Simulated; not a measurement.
# BaLiF3 (Pm-3m): V_F, q = +1

Wanted: the geometry of V_F at charge +1 in BaLiF3 (Pm-3m), and the states that it brings. We take a cell of 80 host atoms with 1 F taken out.

Method: plane-wave PAW DFT, PBEsol; relaxation and single points of a defect supercell at fixed charge in a uniform background.

**1. Starting point**

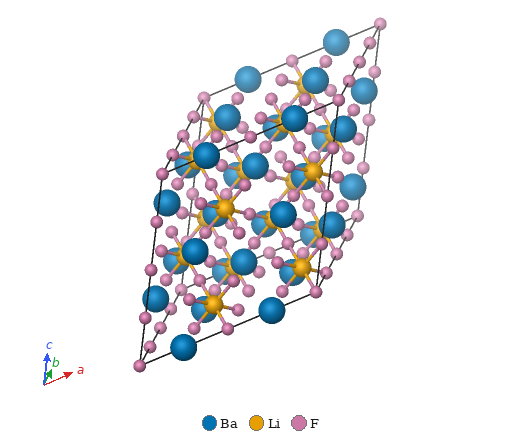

The starting structure, seen slightly off an axis (barium blue, lithium orange, fluorine pink). Some periodic images of atoms are drawn too.

The cell holds 79 atoms: 16 Ba, 16 Li and 47 F. Cell: a = 11.197 Å, b = 11.197 Å, c = 11.197 Å, α = 60.0°, β = 60.0°, γ = 60.0°. It derives from BaLiF3 (space group Pm-3m). Nearest the centre at fractional (0.500, 0.250, 0.750): Li53 at 1.98 Å, Li14 at 1.98 Å, F49 at 2.80 Å, F40 at 2.80 Å, Ba41 at 2.80 Å, F57 at 2.80 Å, F76 at 2.80 Å, Ba70 at 2.80 Å. The cell carries charge +1.

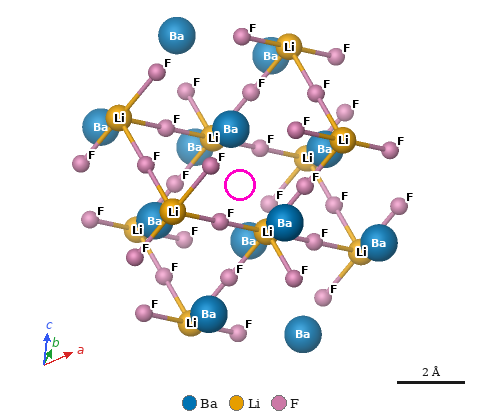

The atoms within 5 Å of the centre. A ring marks the centre wherever it is empty.

Coordinates:

```xyz
79
Lattice="0.0000 7.9172 7.9172 7.9172 0.0000 7.9172 7.9172 7.9172 0.0000" Properties=species:S:1:pos:R:3 pbc="T T T"
Ba    0.0000    0.0000    0.0000
Ba    3.9586    3.9586    3.9586
Li    1.9793    1.9793    1.9793
Li    5.9379    5.9379    5.9379
F     3.9586    1.9793    1.9793
F     0.0000    1.9793    1.9793
F     1.9793    1.9793    0.0000
F     1.9793    1.9793    3.9586
F     1.9793    0.0000    1.9793
F     1.9793    3.9586    1.9793
Ba    3.9586    3.9586    0.0000
Ba    7.9172    7.9172    3.9586
Li    5.9379    5.9379    1.9793
Li    9.8965    9.8965    5.9379
F     7.9172    5.9379    1.9793
F     3.9586    5.9379    1.9793
F     5.9379    5.9379    0.0000
F     5.9379    5.9379    3.9586
F     5.9379    3.9586    1.9793
F     5.9379    7.9172    1.9793
Ba    3.9586    0.0000    3.9586
Ba    7.9172    3.9586    7.9172
Li    5.9379    1.9793    5.9379
Li    9.8965    5.9379    9.8965
F     7.9172    1.9793    5.9379
F     3.9586    1.9793    5.9379
F     5.9379    1.9793    3.9586
F     5.9379    1.9793    7.9172
F     5.9379    0.0000    5.9379
F     5.9379    3.9586    5.9379
Ba    7.9172    3.9586    3.9586
Ba   11.8758    7.9172    7.9172
Li    9.8965    5.9379    5.9379
Li   13.8551    9.8965    9.8965
F    11.8758    5.9379    5.9379
F     7.9172    5.9379    5.9379
F     9.8965    5.9379    3.9586
F     9.8965    5.9379    7.9172
F     9.8965    3.9586    5.9379
F     9.8965    7.9172    5.9379
Ba    0.0000    3.9586    3.9586
Ba    3.9586    7.9172    7.9172
Li    1.9793    5.9379    5.9379
Li    5.9379    9.8965    9.8965
F     3.9586    5.9379    5.9379
F     0.0000    5.9379    5.9379
F     1.9793    5.9379    3.9586
F     1.9793    5.9379    7.9172
F     1.9793    3.9586    5.9379
F     1.9793    7.9172    5.9379
Ba    3.9586    7.9172    3.9586
Ba    7.9172   11.8758    7.9172
Li    5.9379    9.8965    5.9379
Li    9.8965   13.8551    9.8965
F     3.9586    9.8965    5.9379
F     5.9379    9.8965    3.9586
F     5.9379    9.8965    7.9172
F     5.9379    7.9172    5.9379
F     5.9379   11.8758    5.9379
Ba    3.9586    3.9586    7.9172
Ba    7.9172    7.9172   11.8758
Li    5.9379    5.9379    9.8965
Li    9.8965    9.8965   13.8551
F     7.9172    5.9379    9.8965
F     3.9586    5.9379    9.8965
F     5.9379    5.9379    7.9172
F     5.9379    5.9379   11.8758
F     5.9379    3.9586    9.8965
F     5.9379    7.9172    9.8965
Ba    7.9172    7.9172    7.9172
Ba   11.8758   11.8758   11.8758
Li    9.8965    9.8965    9.8965
Li   13.8551   13.8551   13.8551
F    11.8758    9.8965    9.8965
F     7.9172    9.8965    9.8965
F     9.8965    9.8965    7.9172
F     9.8965    9.8965   11.8758
F     9.8965    7.9172    9.8965
F     9.8965   11.8758    9.8965
```

Known beforehand: the electronic dielectric constant, 2.69, and the static one, 15.66, from a response run on this crystal (DFPT, PBEsol) at that run's own cell.

The cell's shortest repeat is 11.2 Å.

**2. Relaxing the atoms, PBEsol**

Each atom starts 0.05 Å or so off its site in a random direction: a symmetric start keeps its symmetry, and would miss off-centre moves and Jahn–Teller distortions. Forces are taken at one point at (¼, ¼, ¼). The cell holds 1 electron fewer than the neutral one, with a uniform background that keeps it neutral on the whole.

qp1.relax/input.yaml

```yaml
crystal:
  lattice:
    - [0.0, 3.95861044, 3.95861044]
    - [3.95861044, 0.0, 3.95861044]
    - [3.95861044, 3.95861044, 0.0]
  atoms:
    - { symbol: Ba, position: [0.0, 0.0, 0.0] }
    - { symbol: Ba, position: [0.5, 0.5, 0.5] }
    - { symbol: Li, position: [0.25, 0.25, 0.25] }
    - { symbol: Li, position: [0.75, 0.75, 0.75] }
    - { symbol: F, position: [0.0, 0.5, 0.5] }
    - { symbol: F, position: [0.5, 0.0, 0.0] }
    - { symbol: F, position: [0.0, 0.0, 0.5] }
    - { symbol: F, position: [0.5, 0.5, 0.0] }
    - { symbol: F, position: [0.0, 0.5, 0.0] }
    - { symbol: F, position: [0.5, 0.0, 0.5] }
  supercell: [2, 2, 2]
  defects: [{ vacancy: 54 }]
total_charge: 1
basis:
  ecutwfc: 420
  xc_grid: 2
hamiltonian:
  xc: pbesol
kpoints:
  mp_grid: { grid: [1, 1, 1], shift: [0.25, 0.25, 0.25] }
scf:
  occupations: { method: fixed }
  max_iter: 80
output:
  forces: true
  charged_corrections: { epsilon: 2.69, static_epsilon: 15.66 }
relax:
  f_tol: 0.02
  max_steps: 80
  random_displacement: { amplitude: 0.05, seed: 3328 }
checkpoint:
  write: "../qp1.relax.run"
  compress: false
  write_wavefunctions: true
  write_every: 100000
```

Started as:

```
dft run input.yaml --threads 4 --pin off --max-ram 7536MiB --backend cpu --events-out ev --progress --plain --runs-dir out
```

Numbers of over 12 decimals in the logs are rounded to 6 here.

Output:

```text
[... repeated set-up lines and file paths are left out, and long positions are rounded to six places ...]
Engine: dft, x86_64-unknown-linux-gnu
Pseudopotentials: kind: paw
Pseudopotential: Ba, paw, valence charge 10, recommended cutoff 420 eV (normal), Ba.paw
Pseudopotential: Li, paw, valence charge 3, recommended cutoff 420 eV (normal), Li.paw
Pseudopotential: F, paw, valence charge 7, recommended cutoff 420 eV (normal), F.paw
Functional definition: PBEsol
  exchange = pbesol_x
  correlation = pbesol_c
Crystal: 79 atoms, lattice volume = 992.541 Å³
Basis set: ecut = 420 eV, 19579 PW (Γ), exchange–correlation on 150×150×150 points (8 copies of the dense FFT grid, shifted against one another)
Bands: 347, of which v1, the nominal top of the filled ones, is band 268 counted from 1 (267 counted from 0)
Symmetry: 1 space group operations
k-points: 1
Non-local potential: Ba, projectors of the file, l = 0: 3, l = 1: 2, l = 2: 2, l = 3: 2
Non-local potential: Li, projectors of the file, l = 0: 3, l = 1: 2, l = 2: 1
Non-local potential: F, projectors of the file, l = 0: 2, l = 1: 2, l = 2: 1
PAW form: soft (Blöchl's): semilocal exchange-correlation on the pseudo side does not see the compensation charge
PAW frozen core: Ba, regenerated for the run's functional, and the local potential with it (the file was generated under x = pbe(κ = 0.804, μ = 0.219515), c = pbe(β = 0.066725))
PAW frozen core: F, regenerated for the run's functional, and the local potential with it (the file was generated under x = pbe(κ = 0.804, μ = 0.219515), c = pbe(β = 0.066725))
PAW one-centre angular grid: Ba, 194 points (default); XC on 64 Gauss nodes
PAW one-centre angular grid: Li, 110 points (default); XC on 64 Gauss nodes
PAW one-centre angular grid: F, 110 points (default); XC on 64 Gauss nodes
Initial density: superposition of atomic densities (neutral atoms scaled as one to the charged cell's electrons: chi_scale 0, normalization atom), corrected by the library's trained network
Initial wavefunctions: pseudopotential atomic-orbital guess
Functional: x = pbesol(κ = 0.804, μ = 0.123457), c = pbesol(β = 0.046)
SCF iter   1: F=—  HF=-134823.940130 eV  |F-HF|=—  |Δ(HF+E_count)|=         —  Δρ=8.93e-3  dr2=8.23e-1  ethr=1.77e-3  ⟨swp⟩=5.0  Hψ=1106  notcnv=0  defer=77
preconditioner: auto → Resta (q_TF=auto, 2.462 Å⁻¹)  ε∞=3.3  [insulator: Δε(μ)=5.013 eV  Ē_g=17.375 eV  n_scr=258 (ndim 8)  ℏωp=26.5 eV  f_vac=0.000  ε∞_Penn≈3.3]
SCF iter   2: F=—  HF=-134823.735518 eV  |F-HF|=—  |Δ(HF+E_count)|=   2.05e-1  Δρ=2.10e-3  dr2=1.65e-1  ethr=1.53e-4  ⟨swp⟩=4.0  Hψ=513  notcnv=0  defer=76
SCF iter   3: F=—  HF=-134823.706381 eV  |F-HF|=—  |Δ(HF+E_count)|=   2.91e-2  Δρ=1.23e-3  dr2=5.77e-2  ethr=3.07e-5  ⟨swp⟩=5.0  Hψ=364  notcnv=0  defer=77
SCF iter   4: F=—  HF=-134823.703835 eV  |F-HF|=—  |Δ(HF+E_count)|=   2.55e-3  Δρ=3.66e-4  dr2=2.30e-3  ethr=1.08e-5  ⟨swp⟩=6.0  Hψ=549  notcnv=0  defer=77
SCF iter   5: F=—  HF=-134823.707917 eV  |F-HF|=—  |Δ(HF+E_count)|=   4.08e-3  Δρ=2.22e-4  dr2=3.18e-4  ethr=4.29e-7  ⟨swp⟩=4.0  Hψ=619  notcnv=0  defer=77
SCF iter   6: F=—  HF=-134823.708081 eV  |F-HF|=—  |Δ(HF+E_count)|=   1.64e-4  Δρ=1.15e-4  dr2=1.04e-4  ethr=5.94e-8  ⟨swp⟩=3.0  Hψ=511  notcnv=0  defer=77
SCF iter   7: F=-134823.708138 eV  HF=-134823.708129 eV  |F-HF|=9.38e-6  |Δ(HF+E_count)|=   4.81e-5  Δρ=2.88e-5  dr2=9.33e-6  ethr=1.87e-9  ⟨swp⟩=3.0  Hψ=1163  notcnv=0
SCF 1 converged in 7 iterations: F = -134823.708138 eV  dr2 = 9.33e-6
  greatest PAW one-centre occupation: 1.000 electrons in one spin orbital (limit 2), on the Li atom at site 71 (counted from 0), in its partial waves of l = 0
relax step   1: F+E_penalty+E_count = -134823.70813818 eV  Δ(F+E_penalty+E_count) = +0.000e0 eV  max|allowed force component| = 1.250e0 eV/Å  Δτ_max = 0.0000 Å  (7 SCF iters, dr2 threshold 1.00e-5 eV, accepted)
[... the SCF cycles and remarks between the steps are left out from here to the last step ...]
relax step   2: F+E_penalty+E_count = -134824.52845381 eV  Δ(F+E_penalty+E_count) = -8.203e-1 eV  max|allowed force component| = 4.873e-1 eV/Å  Δτ_max = 0.1950 Å  (6 SCF iters, dr2 threshold 9.77e-5 eV, accepted)
relax step   3: F+E_penalty+E_count = -134824.94477076 eV  Δ(F+E_penalty+E_count) = -4.163e-1 eV  max|allowed force component| = 6.686e-2 eV/Å  Δτ_max = 0.1460 Å  (7 SCF iters, dr2 threshold 1.48e-5 eV, accepted)
relax step   4: F+E_penalty+E_count = -134824.95247880 eV  Δ(F+E_penalty+E_count) = -7.708e-3 eV  max|allowed force component| = 6.348e-2 eV/Å  Δτ_max = 0.0285 Å  (7 SCF iters, accepted)
SCF iter   1: F=—  HF=-134824.955305 eV  |F-HF|=—  |Δ(HF+E_count)|=         —  Δρ=8.16e-4  dr2=3.34e-3  ethr=4.97e-6  ⟨swp⟩=6.0  Hψ=723  notcnv=0  defer=77
SCF iter   2: F=—  HF=-134824.954731 eV  |F-HF|=—  |Δ(HF+E_count)|=   5.74e-4  Δρ=4.15e-4  dr2=8.52e-4  ethr=6.23e-7  ⟨swp⟩=2.0  Hψ=359  notcnv=0  defer=77
SCF iter   3: F=—  HF=-134824.954602 eV  |F-HF|=—  |Δ(HF+E_count)|=   1.28e-4  Δρ=8.28e-5  dr2=4.90e-5  ethr=1.59e-7  ⟨swp⟩=2.0  Hψ=466  notcnv=0  defer=74
SCF iter   4: F=—  HF=-134824.955811 eV  |F-HF|=—  |Δ(HF+E_count)|=   1.21e-3  Δρ=3.49e-5  dr2=9.05e-6  ethr=9.14e-9  ⟨swp⟩=2.0  Hψ=542  notcnv=0  defer=72
SCF iter   5: F=—  HF=-134824.955810 eV  |F-HF|=—  |Δ(HF+E_count)|=   6.15e-7  Δρ=7.96e-6  dr2=7.22e-7  ethr=1.69e-9  ⟨swp⟩=2.0  Hψ=509  notcnv=0  defer=72
SCF iter   6: F=-134824.955810 eV  HF=-134824.955810 eV  |F-HF|=1.95e-8  |Δ(HF+E_count)|=   2.18e-7  Δρ=2.53e-6  dr2=5.48e-8  ethr=1.87e-11  ⟨swp⟩=5.0  Hψ=1135  notcnv=0
SCF 5 converged in 6 iterations: F = -134824.955810 eV  dr2 = 5.48e-8
relax step   5: F+E_penalty+E_count = -134824.95581028 eV  Δ(F+E_penalty+E_count) = -3.331e-3 eV  max|allowed force component| = 5.631e-3 eV/Å  Δτ_max = 0.0185 Å  (6 SCF iters, accepted)
NSCF: frozen V_eff on 1 k-points
the band table was solved once a step of the walk had ended and its energy, with any forces and stress, was formed, with the checks that follow a solve (1558 applications of the Hamiltonian). They found nothing against the state; [...]
SCF converged after 6 iterations
Free energy (F): -134824.955810 eV
Harris-Foulkes:  -134824.955810 eV  (|F-HF|=1.95e-8)
Internal energy: -134824.955810 eV  (E = F + TS)
E sigma→0 (E₀):  -134824.955810 eV
Fermi energy:    4.988870 eV
--- Per-component energies (eV) ---
  E_band       = -2289.691597
  E_kinetic    = 12796.709805
  E_local      = -30185.556789  (includes V_loc(G=0)·N_el)
  E_nonlocal   = 3868.320976
  E_hartree    = 11160.012101
  E_xc         = -6582.744563
  E_vxc        = -7219.174300  (∫ρ·V_xc dr)
  E_paw        = -91660.865044  (= ΣΔE_a)
  E_vpaw       = -3870.109534  (= ΣTr[D̂ρ^β])
  E_aug_tail   = 0.096509  (compensation charges beyond the density's cutoff)
  E_ewald      = -34225.346540
  E_core_change = 4.417734  (= ΣΔE_core)
  E_smearing   = -0.000000  (= −TS)
  E_closure    = 0.000000  (closes the sum)
  E_deformation_potential = 18.223399  (in the stress; not in F)
  Σ components = -134824.955810   (vs F -134824.955810, Δ=0.00e0)
--- Forces (eV/Å), atoms counted from 1 ---
  atom   1  Ba     0.00032828     0.00506812    -0.00465030
  atom   2  Ba     0.00237861    -0.00246174     0.00082239
  [... 11 atoms left out ...]
  atom  14  Li    -0.00335236    -0.00098916     0.00012274
  [... 25 atoms left out ...]
  atom  40  F      0.00193711    -0.00080082    -0.00113194
  atom  41  Ba    -0.00027863     0.00033286     0.00037073
  [... 7 atoms left out ...]
  atom  49  F      0.00133267     0.00241224    -0.00029008
  [... 2 atoms left out ...]
  atom  52  Ba     0.00013094     0.00099206    -0.00056745
  atom  53  Li     0.00389189    -0.00037271    -0.00067599
  [... 3 atoms left out ...]
  atom  57  F     -0.00170550     0.00038697     0.00078122
  [... 1 atom left out ...]
  atom  59  F     -0.00096940     0.00214408     0.00088408
  [... 10 atoms left out ...]
  atom  70  Ba    -0.00002777    -0.00145108     0.00037693
  [... 5 atoms left out ...]
  atom  76  F      0.00024660     0.00149838     0.00053510
  [... 3 atoms left out ...]
  max |Σ_I F_I| component: 2.97e-5 eV/Å
--- Charged-cell corrections in eV (Makov–Payne, q = +1.000 e, ε = 15.660) ---
  F (periodic)     = -134824.955810  (uncorrected; the corrections below are reported, never added to it)
  E_corr1          = +0.133123  (monopole, q²α_M/2εL)
  F Makov-Payne    = -134824.822687  (F + E_corr1; no measured alignment; for a localised charge, not one spread in a band: unchecked)
  no potential alignment in this run, which stands beside a crystal: run the host's input off dft write-host-input, and read the two finished runs by dft place-levels (neither reads a slab, a wire or a sheet, whose cell leaves a vacuum)
--- Band table (eV) ---
  k-point 0: bands = ["-35.2337", "-35.2336", "-35.0422", "-35.0416", [... 339 left out ...] "15.8074", "16.0805", "16.3706", "16.3747"]
--- Relaxed structure (5 steps of the walk, 5 accepted, 0 SCFs on fresh bases) ---
  F+E_penalty+E_count = -134824.95581028 eV   max|allowed force component| = 5.631e-3 eV/Å
  atoms:
    - { symbol: Ba, position: [-2.715097858282207e-5, -0.003429, 0.002926] }
    - { symbol: Ba, position: [0.249260, 0.249147, 0.251911] }
    [... 11 atoms left out ...]
    - { symbol: Li, position: [0.365650, 0.383802, 0.884262] }
    [... 25 atoms left out ...]
    - { symbol: F, position: [0.263199, 0.486209, 0.744748] }
    - { symbol: Ba, position: [0.499941, -0.010943, 0.010476] }
    [... 7 atoms left out ...]
    - { symbol: F, position: [0.505182, 0.244183, -0.013384] }
    [... 2 atoms left out ...]
    - { symbol: Ba, position: [0.760334, 0.249647, 0.750090] }
    - { symbol: Li, position: [0.634294, 0.115270, 0.615738] }
    [... 3 atoms left out ...]
    - { symbol: F, position: [0.736699, 0.254774, 0.513443] }
    [... 1 atom left out ...]
    - { symbol: F, position: [0.736627, 0.012955, 0.755259] }
    [... 10 atoms left out ...]
    - { symbol: Ba, position: [0.499968, 0.510005, 0.489543] }
    [... 5 atoms left out ...]
    - { symbol: F, position: [0.505120, 0.486293, 0.744635] }
    [... 3 atoms left out ...]
```

Wall time 63 s (4 threads of Intel Xeon Platinum 8124M at 3.00GHz (Skylake/Cascade Lake), shared host); peak memory 2.2 GiB.

Relaxation path:

```tsv
step	energy less that of the first step (eV)	largest force component (eV/Å)
1	0.0000	1.2503
2	-0.8203	0.4873
3	-1.2366	0.0669
4	-1.2443	0.0635
5	-1.2477	0.0056
```

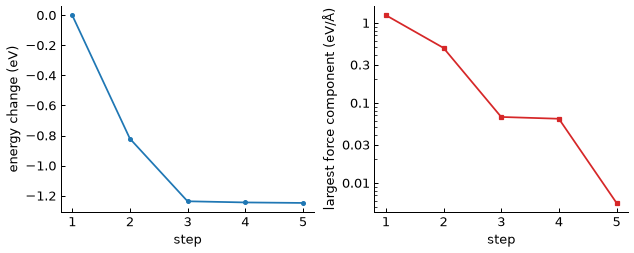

Energy and largest force along the relaxation.

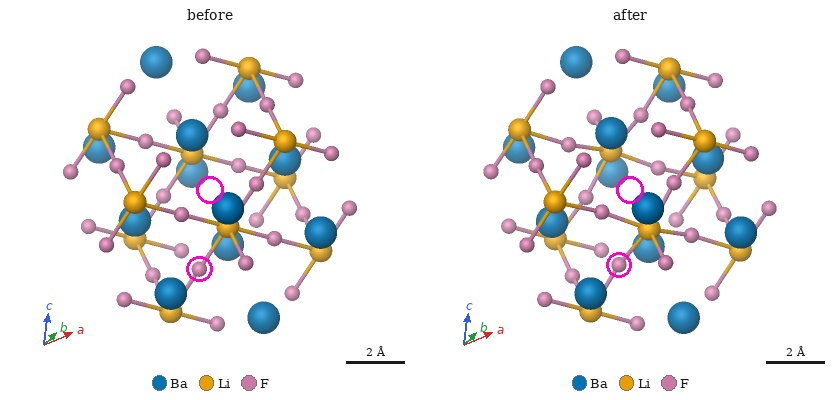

Before and after: the atoms that start within 5 Å of the centre. F58, which moves most, is ringed if it is among them. A ring with no atom in it marks the empty centre.

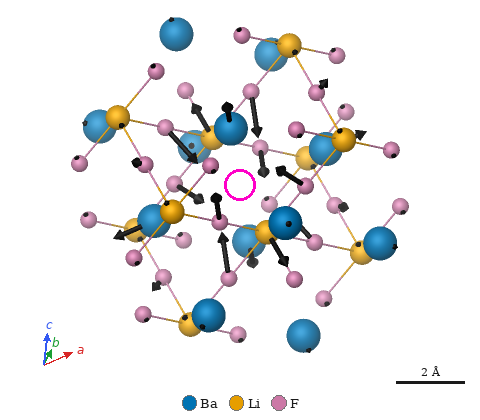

Displacements in the relaxation from the typed sites near the centre, exaggerated, the mean shift taken out; the longest in the cell stands for 0.16 Å. A ring marks the centre wherever it is empty.

The atoms that moved most (Å, from the sites as typed, ahead of the random displacement, the mean shift of all atoms taken out):

```tsv
atom	dx	dy	dz	length
F58	0.149	0.065	0.001	0.162
F49	-0.148	-0.065	-0.001	0.162
F8	-0.148	-0.002	0.064	0.161
F59	0.148	-0.064	0.001	0.161
F57	0.148	0.001	-0.063	0.161
F76	-0.147	-0.002	-0.064	0.161
F56	0.147	0.001	0.064	0.160
F40	-0.147	0.063	-0.001	0.160
```

The largest force component ends at 0.0056 eV/Å, within the tolerance of 0.02 eV/Å. The energy fell by 1.25 eV, counted from the randomly displaced start.

Neighbours of the ideal centre at the end:

```tsv
atom	distance (Å)
Li14	2.122
Li53	2.130
F76	2.645
F49	2.646
F40	2.649
F57	2.650
F8	2.650
F58	2.652
F59	2.652
F56	2.656
```

(Continued in part 2 of 2.)

[Logs are printed without paths, hosts, clocks, repeated set-up lines and the standing remarks that a program may print on its own settings, such as how far it seeks lower states.]

[Hosts, paths, dates, database ids (printed as entryN), source tags and the programs' standing remarks are cut or masked in the printed files.]

[A defect's name tells the site on which it was built; relaxed atoms can leave that site.]

[For some hosts the program warned that the k-mesh of the response run may be too coarse for force constants and the static dielectric constant; such warnings are not shown here.]
